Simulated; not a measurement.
# Cu_i (void) in SiC (P6_3mc), charge 0, part 2 of 2

How does the lattice of SiC (P6_3mc) respond to Cu_i (void) at charge 0, and which states lie at the filling edge? The model is a cell of 108 host atoms with 1 Cu put in.

Plane-wave PAW DFT, r2SCAN; relaxation and single points of a defect supercell.

So far: Set-up; Geometry, r2SCAN.

**3. Single point on the relaxed structure**

Level of this step: plane-wave PAW DFT, r2SCAN; single point of a neutral defect supercell on the structure relaxed with r2SCAN; PAW set soft_1.

The relaxed structure is kept and the sampling changed to a 2×2×2 shifted mesh. This run also reports how far each state near the gap is spread, and the spin density at the nuclei.

The sampling is now a 2×2×2 shifted mesh.

The input, q0_M1.point/input.yaml:

```yaml
crystal:
  checkpoint: "../q0_M1.relax.run"
  host: checkpoint
basis:
  ecutwfc: 500
  xc_grid: 2
hamiltonian:
  xc: r2scan
  pseudopotentials: { kind: paw, paw: { folder: soft_1 } }
kpoints:
  mp_grid: { grid: [2, 2, 2], shift: [0.5, 0.5, 0.5] }
magnetization:
  spin_polarized: true
  initial_magnetization: 1
  spin_locking: { lock_magnetization: hard }
scf:
  occupations: { method: fermi_dirac, width: 0.01 }
  max_iter: 60
output:
  forces: true
  eigenvalues: true
  charged_corrections:
    epsilon: [7.09, 7.09, 7.35]
    static_epsilon: [10.43, 10.43, 10.95]
    defect_position: [0.111111, 0.222222, 0.437048]
  eigenstates: { localisation: true }
  populations: true
  efg: {}
  band_densities: [{ bands: [v1, v1] }, { bands: [c1, c1] }]
  write_density: true
  write_potential: true
  volumetric_format: npy
checkpoint:
  read: "../q0_M1.relax.run"
  write: "../q0_M1.point.run"
  compress: false
  write_wavefunctions: false
  write_every: 100000
```

The run is started by

```console
$ dft run input.yaml --threads 4 --pin off --max-ram 15073MiB --backend cpu --events-out ev --progress --plain --runs-dir out
```

Numbers of over 12 decimals in the logs are rounded to 6 here.

Log:

```text
[...]
crystal.checkpoint: the structure is that of <dir>, a `relax` run, at its step 7: its result, under r2scan at a charge of 0 e; 109 atoms read, 0 with a starting moment; crystal.structure_sha256 for this input is
[...]
Crystal: 109 atoms, lattice volume = 1116.095 Å³
Basis set: ecut = 500 eV, 28399 PW (Γ), exchange–correlation on 144×144×240 points (8 copies of the dense FFT grid, shifted against one another)
Bands: 335, of which v1, the nominal top of the filled ones, is band 226 counted from 1 (225 counted from 0)
Symmetry: 1 space group operations
[...]
k-points: 4 of 8 (time reversal used)
[...]
Stability of the state it starts from, as read at its close in the collinear treatment: not read, because the mixer in use, unlike msr1, does not test its closes by its own steps (another_mixer); its run was given moments
Starting moments: Σ|m| = 1 μB on 109 of 109 sites; this step starts from the density that it was given
[...]
SCF iter  11: F=-54756.721477 eV  HF=-54756.721477 eV  |F-HF|=8.73e-9  |Δ(HF+E_count)|=   3.22e-8  Δρ=9.55e-7 (↑9.44e-7 ↓9.55e-7)  dr2=3.34e-8  dr2_τ=9.43e-11  dr2_m=3.08e-10  M=1.000 μB ∫|m|=1.103 μB  ethr=2.22e-11  ⟨swp⟩=14.9  Hψ=19418  notcnv=0
SCF 1 converged in 11 iterations: F = -54756.721477 eV  dr2 = 3.34e-8
[...]
this state was not tested for a lower state beside it, because the mixer in use, unlike msr1, does not test its closes by its own steps (another_mixer; see scf.mixing.algorithm and scf.lower_state_search)
SCF converged after 11 iterations
Magnetization: 1.0000 μB (226.0000 up, 225.0000 down)
Absolute magnetization: 1.1088 μB (∫|ρ↑−ρ↓|, with the PAW one-centre terms)
[...]
Per-site moments (μB) at R_I (Å): [(0.00141783, 0.776144), (0.00178833, 0.758672), (0.00436446, 0.775787), [... 106 left out ...]
Free energy (F): -54756.721477 eV
[...]
Internal energy: -54756.721355 eV  (E = F + TS)
E sigma→0 (E₀):  -54756.721416 eV
Entropy (-TS):   -0.000122 eV (-0.001 meV/atom)
Fermi energy:    12.176302 (↑ 12.221802, ↓ 10.908748) eV
[...]
--- Forces (eV/Å), atoms counted from 1 ---
  atom   1  Si    -0.00413640     0.00603150     0.02333574
  atom   2  Si     0.04773688    -0.02124300    -0.00584539
  [... 2 atoms left out ...]
  atom   5  Si     0.12701267    -0.08820637     0.14760531
  [... 2 atoms left out ...]
  atom   8  C      0.21269564    -0.00961066    -0.06491956
  [... 2 atoms left out ...]
  atom  11  C     -0.09123193     0.05044327    -0.12233242
  [... 5 atoms left out ...]
  atom  17  Si    -0.02899885     0.00985518     0.00256927
  [... 2 atoms left out ...]
  atom  20  C      0.14943119    -0.08387290    -0.03767983
  [... 2 atoms left out ...]
  atom  23  C     -0.06492915    -0.00518617    -0.06033092
  [... 29 atoms left out ...]
  atom  53  Si     0.14541860    -0.06883948     0.14880822
  [... 2 atoms left out ...]
  atom  56  C      0.10539368    -0.20701443    -0.06057707
  [... 26 atoms left out ...]
  atom  83  C     -0.02090171     0.07611750    -0.06253203
  [... 25 atoms left out ...]
  atom 109  Cu    -0.02849844     0.01250438     0.03937921
  max |Σ_I F_I| component: 3.04e-2 eV/Å
--- PAW observables at the nuclei: V_zz in 10²¹ V/m², potentials from the cell's mean, atoms counted from 1 ---
  [... 8 lines on atoms farther from the defect left out ...]
  atom   5  Si V_zz =    -2.385470   η = 0.7095   by run symmetry: allowed
            electrostatic potential = -1361.441337 V   contact ρ = 12850.534700 e/Å³   contact ρ_s (e/Å³): all electrons +0.025992, valence +0.027447
  [... 4 lines on atoms farther from the defect left out ...]
  atom   8  C  V_zz =    +0.309253   η = 0.8241   by run symmetry: allowed
[...]
atom  11  C  V_zz =    -0.354899   η = 0.5991   by run symmetry: allowed
[...]
atom  17  Si V_zz =    -2.475421   η = 0.6903   by run symmetry: allowed
[...]
atom  20  C  V_zz =    +0.312792   η = 0.6133   by run symmetry: allowed
[...]
atom  23  C  V_zz =    +0.283630   η = 0.8668   by run symmetry: allowed
[...]
atom  53  Si V_zz =    -2.398517   η = 0.7006   by run symmetry: allowed
[...]
atom  56  C  V_zz =    +0.308463   η = 0.8237   by run symmetry: allowed
[...]
atom  83  C  V_zz =    +0.285279   η = 0.8693   by run symmetry: allowed
[...]
atom 109  Cu V_zz =    +8.154498   η = 0.0169   by run symmetry: allowed
[...]
--- Band table (eV; the first three rows and the last of 8) ---
[...]
[... further k-points left out ...]
--- Löwdin populations: 109 sites ---
  site symbol       q [e]    m [muB]
     0     Si      2.9335     0.0063
     1     Si      3.0292     0.0137
  [... 2 atoms left out ...]
     4     Si      3.0506     0.0294
  [... 2 atoms left out ...]
     7      C      4.9967     0.0026
  [... 2 atoms left out ...]
    10      C      4.9592     0.0075
  [... 5 atoms left out ...]
    16     Si      3.0500     0.0287
  [... 2 atoms left out ...]
    19      C      4.9981     0.0049
  [... 2 atoms left out ...]
    22      C      4.9616     0.0051
  [... 29 atoms left out ...]
    52     Si      3.0509     0.0294
  [... 2 atoms left out ...]
    55      C      4.9967     0.0028
  [... 26 atoms left out ...]
    82      C      4.9615     0.0053
  [... 25 atoms left out ...]
   108     Cu     18.0454     0.0248
  spilling = 0.010341 (of n_electrons = 451.000000)
--- Band densities, each state counted as filled ---
  window                                       electrons  max residual (eV)  cut levels
  bands: [v1, v1]                    1.000000 + 1.000000             1.2e-4           0
  bands: [c1, c1]                    1.000000 + 1.000000             1.0e-4           0
```

Run time: 8.8 min. Hardware: 4 threads of Arm Neoverse V1, shared host; peak memory 9.3 GiB; 34 min of CPU time.

The column dr2 measures how far the density is from self-consistency, as an energy; F and HF (Harris–Foulkes) agree once it is small.

Under r2SCAN at a 2×2×2 shifted mesh the largest force component on this structure is 0.21 eV/Å, so it isn't at rest in these settings.

From eigenstates.tsv, first k-point; energies on the run's zero. The participation number counts the atoms that a state is spread over, of 109; bands count from 0.

| spin | band | energy (eV) | occupation | participation | largest share on | share |
| --- | --- | --- | --- | --- | --- | --- |
| down | 219 | 8.959 | 1.00 | 48.7 | Cu109 | 0.07 |
| down | 220 | 9.074 | 1.00 | 61.6 | Cu109 | 0.05 |
| down | 221 | 9.149 | 1.00 | 75.7 | Cu109 | 0.04 |
| down | 222 | 9.191 | 1.00 | 64.1 | Cu109 | 0.05 |
| down | 223 | 9.274 | 1.00 | 62.0 | Cu109 | 0.06 |
| down | 224 | 9.384 | 1.00 | 73.9 | Cu109 | 0.04 |
| down | 225 | 12.285 | 0.00 | 78.2 | Cu109 | 0.05 |
| down | 226 | 12.422 | 0.00 | 94.3 | Si28 | 0.02 |
| down | 227 | 12.675 | 0.00 | 91.8 | Cu109 | 0.03 |
| down | 228 | 12.736 | 0.00 | 94.7 | Si3 | 0.02 |
| down | 229 | 12.951 | 0.00 | 102.7 | Cu109 | 0.02 |
| up | 220 | 9.067 | 1.00 | 61.7 | Cu109 | 0.05 |
| up | 221 | 9.141 | 1.00 | 75.5 | Cu109 | 0.04 |
| up | 222 | 9.184 | 1.00 | 64.0 | Cu109 | 0.05 |
| up | 223 | 9.267 | 1.00 | 62.1 | Cu109 | 0.06 |
| up | 224 | 9.377 | 1.00 | 73.7 | Cu109 | 0.04 |
| up | 225 | 12.158 | 1.00 | 61.8 | Cu109 | 0.07 |
| up | 226 | 12.396 | 0.00 | 95.8 | Si28 | 0.02 |
| up | 227 | 12.612 | 0.00 | 84.0 | Cu109 | 0.03 |
| up | 228 | 12.702 | 0.00 | 95.1 | Si3 | 0.02 |
| up | 229 | 12.901 | 0.00 | 100.6 | Cu109 | 0.02 |
| up | 230 | 13.349 | 0.00 | 86.2 | Cu109 | 0.04 |

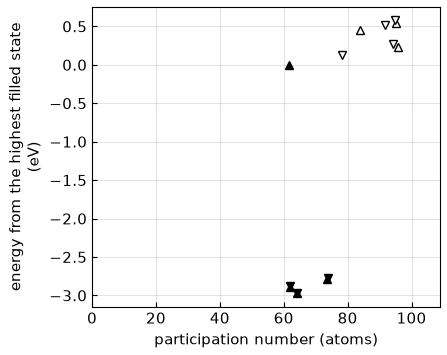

States next to the filling edge at the first k-point: energy against spread. Filled marks are occupied, open marks empty; triangles up and down are the spins.

Under r2SCAN at the first k-point of a 2×2×2 shifted mesh, the highest filled state is spin up, spread over 62 of 109 atoms, and the lowest empty one, 0.13 eV above it, is spin down, spread over 78 of 109 atoms.

Valence electrons by atom (Löwdin), nearest atoms first, with the excess over far atoms of the same element, which can also hold differences between inequivalent host sites (the log counts sites from 0):

| atom | distance from the centre (Å) | electrons | excess |
| --- | --- | --- | --- |
| Cu109 | 0.42 | 18.045 | - |
| Si5 | 2.09 | 3.051 | 0.108 |
| Si53 | 2.09 | 3.051 | 0.109 |
| C8 | 2.09 | 4.997 | 0.017 |
| C56 | 2.09 | 4.997 | 0.017 |
| Si17 | 2.10 | 3.050 | 0.108 |
| C20 | 2.10 | 4.998 | 0.019 |
| C11 | 2.41 | 4.959 | -0.020 |

The atoms' spheres hold 0.21 of the 1 μB, none over 0.01 μB.

Isotropic hyperfine couplings from the contact spin densities (Fermi contact term with core polarisation, no dipolar part), the largest:

| atom | isotope | distance from the centre (Å) | contact spin density (e/Å³) | A (MHz) |
| --- | --- | --- | --- | --- |
| Cu109 | 63Cu | 0.42 | 2.70 | 475.2 |
| C59 | 13C | 3.93 | 0.263 | 43.9 |
| C107 | 13C | 3.93 | 0.263 | 43.8 |
| C95 | 13C | 3.93 | 0.229 | 38.2 |
| C9 | 13C | 4.10 | 0.192 | 31.9 |
| C11 | 13C | 2.41 | 0.144 | 24.0 |
| C58 | 13C | 4.98 | 0.130 | 21.6 |
| C106 | 13C | 4.98 | 0.130 | 21.6 |
| C83 | 13C | 2.41 | 0.111 | 18.4 |
| C94 | 13C | 4.98 | 0.111 | 18.4 |

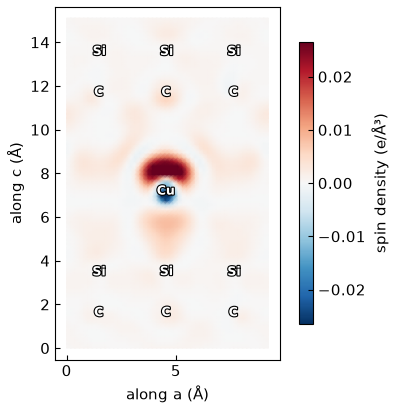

Spin density in the ac plane at fractional y = 0.222, through the centre, with atoms of Si and C and Cu within 0.45 Å of it.

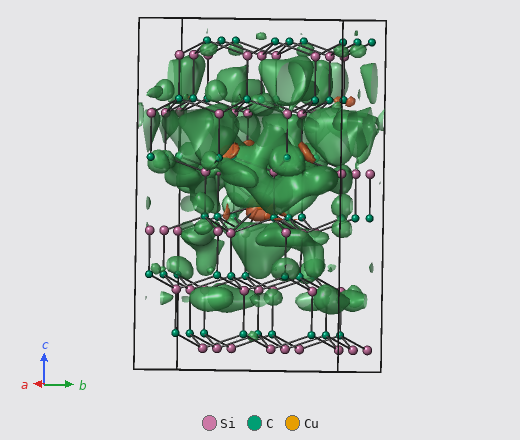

Surfaces of spin density = ±0.0021 e/Å³, which hold about 50 % of the integral of its size. The two colours are the two signs.

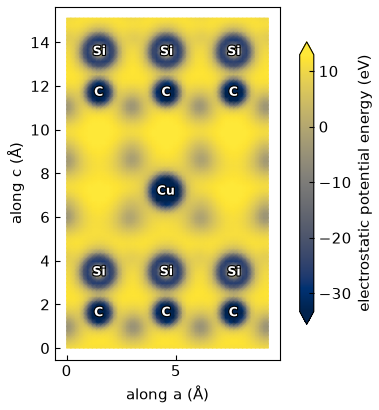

Electrostatic potential energy in the ac plane at fractional y = 0.222, through the centre, with atoms of Si and C and Cu within 0.45 Å of it. With pseudopotentials it is smooth inside the atoms' cores, unlike the true potential.

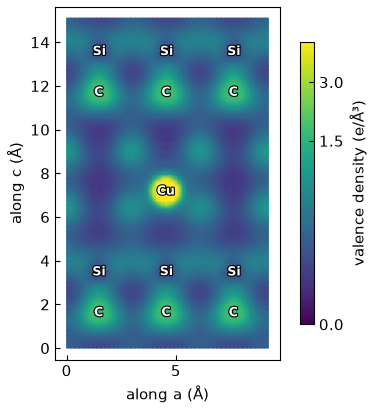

Valence density in the ac plane at fractional y = 0.222, through the centre, with atoms of Si and C and Cu within 0.45 Å of it. It is the smooth field of the valence electrons, not physical close to the nuclei. The colour scale is stretched toward low values.

From the caveats of place-levels on the r2SCAN run of this state at a 2×2×2 shifted mesh, each cut to its opening words:

- charge 0 (1 μB): its alignment with the host at atomic sites is doubtful: the mean over the far sites moves by -0.0687 eV from their farther parts to their nearer, more than [...]
- charge 0 (1 μB): its sublattices stand up to 0.0269 Å off the host's, which by the two runs' forces adds about +0.02 eV to its energy against the host's, and moves the band [...]
- charge 0 (1 μB): flagged: stability check not made

**4. What came out**

| Item | Value |
| --- | --- |
| charge | 0 |
| total moment | 1.00 μB, locked in the input |
| energy gained in the first finished relaxation of this state as set up | 6.06 eV, from the start as set up |
| largest displacement from the places given at the start | 0.42 Å |
| neighbours of Cu109 | C 1.94, C 1.94, C 1.94, Si 2.24, Si 2.25, Si 2.25 Å |
| highest filled state at the first k-point | spin up, spread over 62 of 109 atoms |
| lowest empty state at the first k-point | 0.13 eV above it, spin down, spread over 78 of 109 atoms |

What this shows: At charge 0 the cell relaxes by 6.06 eV from its start (a figure that depends in part on that start) in its first finished relaxation; after the last one (r2SCAN) atoms stand up to 0.42 Å from the places given at the start; at the first k-point the highest filled state is spread over 62 of 109 atoms and the lowest empty one lies 0.13 eV above it. place-levels (r2SCAN) holds charge 0 at 1 μB, and puts (+1/0) at 2.40 eV above the valence top, with a gap of 2.37 eV. The energy fell by 6.055 eV from the randomly displaced start; against the sites as typed, Cu109 ends farthest off, by 0.42 Å, once the mean shift is taken out. Under r2SCAN the spin or a carrier reads as spread out; as far as it is, those hyperfine couplings shrink as the cell grows and aren't those of a centre alone. Keep in mind: r2SCAN makes the gap too small and tends to spread out bound carriers; force components of up to 0.21 eV/Å remain in a run at the final settings.

[Logs are printed without paths, hosts, clocks, repeated set-up lines and the standing remarks that a program may print on its own settings, such as how far it seeks lower states.]

[Hosts, paths, dates, database ids (printed as entryN), source tags and the programs' standing remarks are cut or masked in the printed files.]

[A defect's name tells the site on which it was built; relaxed atoms can leave that site.]

[For some hosts the program warned that the k-mesh of the response run may be too coarse for force constants and the static dielectric constant; such warnings are not shown here.]
